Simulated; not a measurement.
# GdGa: spin-wave dispersion

GdGa in the orthorhombic space group Cmcm; a = 4.254 Å, b = 11.076 Å and c = 4.143 Å. Magnons computed with PBEsol with a Hubbard term (U − J = 6.0 eV on Gd, a chosen value on which the result depends), from exchange couplings between the atomic moments.

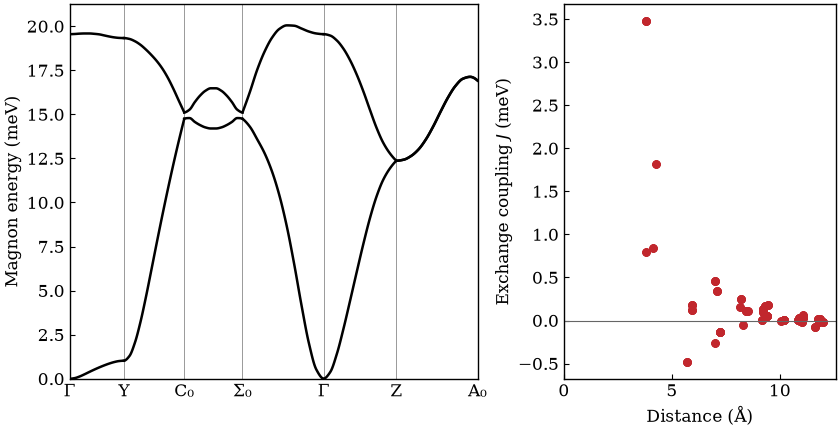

The order computed is ferromagnetic, with moments of 7.24 μB on Gd. It is the lowest of the few orders that were tried for this material, which needn't be the order found in nature. Two branches, one for each magnetic atom of the cell, reach up to 20.1 meV, between Γ and Σ₀, about 45 % of the way from Γ. From Γ towards Y the energy starts as the square of the wavevector, as it should in a ferromagnet. The right-hand panel shows the strongest couplings. The largest, 3.5 meV between Gd atoms 3.78 Å apart, favours parallel moments. Energies are minus the sum of J e·e′ over all pairs, each counted twice, with unit vectors e. The energy of a magnon is set by couplings divided by the moment that turns. Here that is 7.6 μB an atom, more than the 7.2 μB inside the region counted as the atom: part of the spin density lies outside it. Spin–orbit coupling, which would open a small gap at Γ, and the damping by electron–hole excitations are left out. In a metal that damping can wash out the upper part of the spectrum.

The structure is taken as given: this run doesn't tell whether it is the form that the compound takes at room conditions.

The run (SCF, exchange couplings and bands, from a saved state, PBEsol+U, spin-polarised, GdGa, 4 atoms, k-mesh 10×10×10, cutoff 420 eV) took 71 min on 4 threads of Arm Neoverse V1, shared host. The earlier runs whose files it reads are not counted.
